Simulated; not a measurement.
# BNH3 (quartet): correlated methods under varied settings at distance B1–H4 along a hydrogen transfer = 1.194 Å

What do other methods and options give for BNH3 (quartet) at this geometry, and how long do they take?

Method: the settings change from run to run; program: unnamed code, Gaussian basis.

15 further runs of the same task are left out: 6 for a known fault of the program, 1 for a mislabelled method, 7 that didn't finish, 1 set aside as unsound or not needed.

## Step 1: What is computed

The geometry derives from fragments relaxed apart (PBE0/def2-TZVP) and kept rigid, so it is no stationary point. A hydrogen atom is moved between rigid fragments.

5 atoms, charge 0, spin multiplicity 4.

Atoms are counted from 1 here; the program's logs count them from 0.

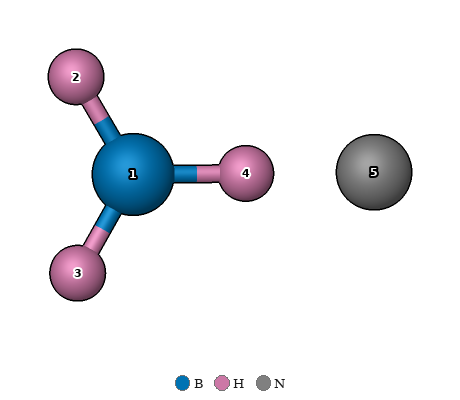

The geometry (boron blue, hydrogen pink, nitrogen grey); atoms are numbered from 1 in the order of the file.

## Step 2: MP2 on UHF/cc-pVDZ

in.yaml reads:

```yaml
crystal:
  periodic: [false, false, false]
  atoms:
    - {symbol: B, position_ang: [-1.284380, 0.000000, 0.000000]}
    - {symbol: H, position_ang: [-1.881114, 1.033571, 0.000000]}
    - {symbol: H, position_ang: [-1.881114, -1.033571, 0.000000]}
    - {symbol: H, position_ang: [-0.090915, 0.000000, 0.000000]}
    - {symbol: N, position_ang: [1.268620, 0.000000, 0.000000]}
basis:
  gaussian: {orbitals: cc-pVDZ}
magnetization: {spin_polarized: true, initial_magnetization: 3}
hamiltonian: {pseudopotentials: {relativity: scalar}}
correlation: {method: mp2, electrons: valence}
```

Run with:

```bash
$ dft run in.yaml --threads 1 --pin off --events-out ev --progress --plain --max-ram 2393MiB
```

Log:

```text
Functional definition: HF
  name "HF"
  cite "Fock, Z. Phys. 61, 126 (1930) doi:10.1007/BF01340294"
  parent pbe
  exchange = exact_x
  correlation = 0
397 factors; integrals over basis functions are off by at most 1.2e-3 eV
mean field evaluation 1: about -2196.2217 eV, gradient 1.0e1 eV
mean field evaluation 2: about -2196.2220 eV, gradient 1.0e1 eV
mean field evaluation 4: about -2197.4026 eV, gradient 1.0e0 eV
mean field evaluation 8: about -2197.4222 eV, gradient 7.2e-4 eV
mean field -2197.42220879 eV, -80.7537767067 hartree, gradient 3.0e-6 eV, S^2 3.764318; 0 other end points of the search recorded, 0 dependent functions left out
2 core orbitals not correlated: weight in the atoms' cores, before any rotation towards them, 1.000 or more for the frozen orbitals, at most 0.000 for the correlated occupied ones
reference -2197.42220879 eV, -80.7537767067 hartree; 7, 4 occupied and 34, 37 virtual orbitals, 397 factors
second order -4.77624599 eV of doubles, -0.00000000 eV of singles
Total energy: -2202.19845478 eV, -80.9293005096 hartree
Relativity: scalar
```

Wall time 0.15 s (1 thread of Arm Neoverse V2, shared host).

From the report: ⟨S²⟩ of the determinant 3.764 (pure quartet: 3.75).

## Step 3: HF/6-31G*

in.yaml, as its differences from that of step 2:

```diff
@@ -9,5 +9,7 @@
 basis:
-  gaussian: {orbitals: cc-pVDZ}
-magnetization: {spin_polarized: true, initial_magnetization: 3}
-hamiltonian: {pseudopotentials: {relativity: scalar}}
-correlation: {method: mp2, electrons: valence}
+  gaussian: {orbitals: "6-31G*"}
+magnetization: {spin_polarized: false, initial_magnetization: 3}
+hamiltonian: {xc: hf}
+accuracy: high
+scf: {lower_state_search: full}
+output: {orbitals: {seedname: orbitals}}
```

Launched as before.

Log:

```text
Functional definition: HF
  name "HF"
  cite "Fock, Z. Phys. 61, 126 (1930) doi:10.1007/BF01340294"
  parent pbe
  exchange = exact_x
  correlation = 0
721 factors; integrals over basis functions are off by at most 2.5e-9 eV
mean field evaluation 1: about -2194.3984 eV, gradient 1.2e1 eV
mean field evaluation 2: about -2194.3994 eV, gradient 1.2e1 eV
mean field evaluation 4: about -2196.0405 eV, gradient 2.1e0 eV
mean field evaluation 8: about -2196.1052 eV, gradient 9.2e-4 eV
mean field evaluation 16: about -2159.5937 eV, gradient 4.2e1 eV
mean field evaluation 32: about -2145.8917 eV, gradient 4.4e1 eV
mean field evaluation 64: about -2164.0556 eV, gradient 4.2e1 eV
mean field evaluation 96: about -2195.0424 eV, gradient 1.2e1 eV
mean field -2196.10524892 eV, -80.7053793242 hartree, gradient 3.0e-8 eV, S^2 3.750000; 6 other end points of the search recorded, 0 dependent functions left out
reference -2196.10524892 eV, -80.7053793242 hartree; 9, 6 occupied and 27, 30 virtual orbitals, 721 factors
Total energy: -2196.10524892 eV, -80.7053793242 hartree
```

It took 0.39 s on 1 thread of Arm Neoverse V2, shared host.

## Step 4: BCCD(T) on ROHF/cc-pVDZ

in.yaml, as its differences from that of step 3:

```diff
@@ -9,7 +9,5 @@
 basis:
-  gaussian: {orbitals: "6-31G*"}
+  gaussian: {orbitals: cc-pVDZ}
 magnetization: {spin_polarized: false, initial_magnetization: 3}
-hamiltonian: {xc: hf}
-accuracy: high
-scf: {lower_state_search: full}
-output: {orbitals: {seedname: orbitals}}
+correlation: {method: bccd_t, electrons: outside_noble_gas}
+scf: {omitted_lower_state_checks: [cluster_reference]}
```

Launched as before.

Log (excerpt; [...] marks lines left out):

```text
Functional definition: HF
  name "HF"
  cite "Fock, Z. Phys. 61, 126 (1930) doi:10.1007/BF01340294"
  parent pbe
[...]
397 factors; integrals over basis functions are off by at most 1.2e-3 eV
[...]
mean field -2196.31821736 eV, -80.7132057698 hartree, gradient 2.6e-6 eV, S^2 3.750000; 0 other end points of the search recorded, 0 dependent functions left out
2 core orbitals not correlated: weight in the atoms' cores, before any rotation towards them, 1.000 or more for the frozen orbitals, at most 0.000 for the correlated occupied ones
reference -2196.31821736 eV, -80.7132057698 hartree; 7, 4 occupied and 34, 37 virtual orbitals, 397 factors
second order -4.83095442 eV of doubles, -0.10010534 eV of singles
cycle   1  -5.78921434 eV  change   -8.6e-1 eV  update   5.9e-2
[...]
cycle  10  -6.04755601 eV  change   -7.1e-6 eV  update   1.3e-5
perturbative correction -0.09796898 eV, -0.0036002935 hartree
Total energy: -2202.46374234 eV, -80.9390496476 hartree
Checks for a lower state left out: cluster_reference
```

Run time: 0.78 s. Hardware: 1 thread of Arm Neoverse V2, shared host.

From the report: correlation -6.1455 eV; largest double amplitude 0.03.

## Step 5: MRCISD+Q(11,8)/STO-3G

in.yaml, as its differences from that of step 4:

```diff
@@ -9,5 +9,6 @@
 basis:
-  gaussian: {orbitals: cc-pVDZ}
+  gaussian: {orbitals: STO-3G}
 magnetization: {spin_polarized: false, initial_magnetization: 3}
-correlation: {method: bccd_t, electrons: outside_noble_gas}
-scf: {omitted_lower_state_checks: [cluster_reference]}
+correlation: {method: fic_mrcisd_q, electrons: outside_noble_gas, active_space: {window: {electrons: 11, orbitals: 8}}}
+accuracy: high
+scf: {lower_state_search: full}
```

The command is unchanged.

Log (excerpt; [...] marks lines left out):

```text
Functional definition: HF
  name "HF"
  cite "Fock, Z. Phys. 61, 126 (1930) doi:10.1007/BF01340294"
  parent pbe
[...]
204 factors; integrals over basis functions are off by at most 1.1e-8 eV
[...]
mean field -2169.31452682 eV, -79.7208384464 hartree, gradient 2.8e-8 eV, S^2 3.750000; 6 other end points of the search recorded, 0 dependent functions left out
reference -2169.31452682 eV, -79.7208384464 hartree; 9, 6 occupied and 4, 7 virtual orbitals, 204 factors
state -2169.84936627 eV, -79.7404934339 hartree
contracted CI cycle   1: correlation 0.00000000 eV, 0.0000000000 hartree, residual 6.89e0 eV
contracted CI cycle   2: correlation -1.00752924 eV, -0.0370260165 hartree, residual 1.50e0 eV
contracted CI cycle   3: correlation -1.05466152 eV, -0.0387580959 hartree, residual 2.60e-1 eV
contracted CI cycle   4: correlation -1.05614889 eV, -0.0388127560 hartree, residual 6.73e-2 eV
contracted CI cycle   5: correlation -1.05626498 eV, -0.0388170221 hartree, residual 2.28e-2 eV
contracted CI cycle   6: correlation -1.05627659 eV, -0.0388174489 hartree, residual 5.19e-3 eV
contracted CI cycle   7: correlation -1.05627718 eV, -0.0388174705 hartree, residual 1.62e-3 eV
contracted CI cycle   8: correlation -1.05627724 eV, -0.0388174726 hartree, residual 4.26e-4 eV
contracted CI cycle   9: correlation -1.05627724 eV, -0.0388174728 hartree, residual 9.61e-5 eV
contracted CI cycle  10: correlation -1.05627725 eV, -0.0388174728 hartree, residual 3.17e-5 eV
state -2169.84936627 eV, -79.7404934339 hartree; corrected -2170.93157822 eV, -79.7802639891 hartree
Total energy: -2170.93157822 eV, -79.7802639891 hartree
```

It took 1.3 s on 1 thread of Arm Neoverse V2, shared host.

From the report: 150 determinants; active occupations 2.00, 2.00, 2.00, 1.98, 1.00, 1.00, 1.00, 0.02.

## Step 6: All runs side by side

Where basis and cores are those of an earlier UCCSDT(Q)/cc-pVDZ run (-2202.4894 eV), and the state is the same kind, the miss against it is given.

| level | correlated | functions | energy (eV) | from UCCSDT(Q) (meV) | time |
| --- | --- | --- | --- | --- | --- |
| MP2 on UHF/cc-pVDZ (relativity set) | valence | 43 | -2202.1985 |  | 0.15 s |
| HF/6-31G* |  | 36 | -2196.1052 |  | 0.39 s |
| BCCD(T) on ROHF/cc-pVDZ | outside noble gas | 43 | -2202.4637 | 25.7 | 0.78 s |
| MRCISD+Q(11,8)/STO-3G | outside noble gas | 13 | -2170.9316 |  | 1.3 s |

## Step 7: Results

| quantity | value |
| --- | --- |
| runs | 4 |
| quickest | MP2 on UHF/cc-pVDZ (relativity set), 0.15 s |
| slowest | MRCISD+Q(11,8)/STO-3G, 1.3 s |

Total energies in different bases, with other cores or another treatment of relativity can't be set against each other. MRCISD+Q(11,8)/STO-3G took 9 times as long as MP2 on UHF/cc-pVDZ (relativity set); the jobs differ in more than the method.
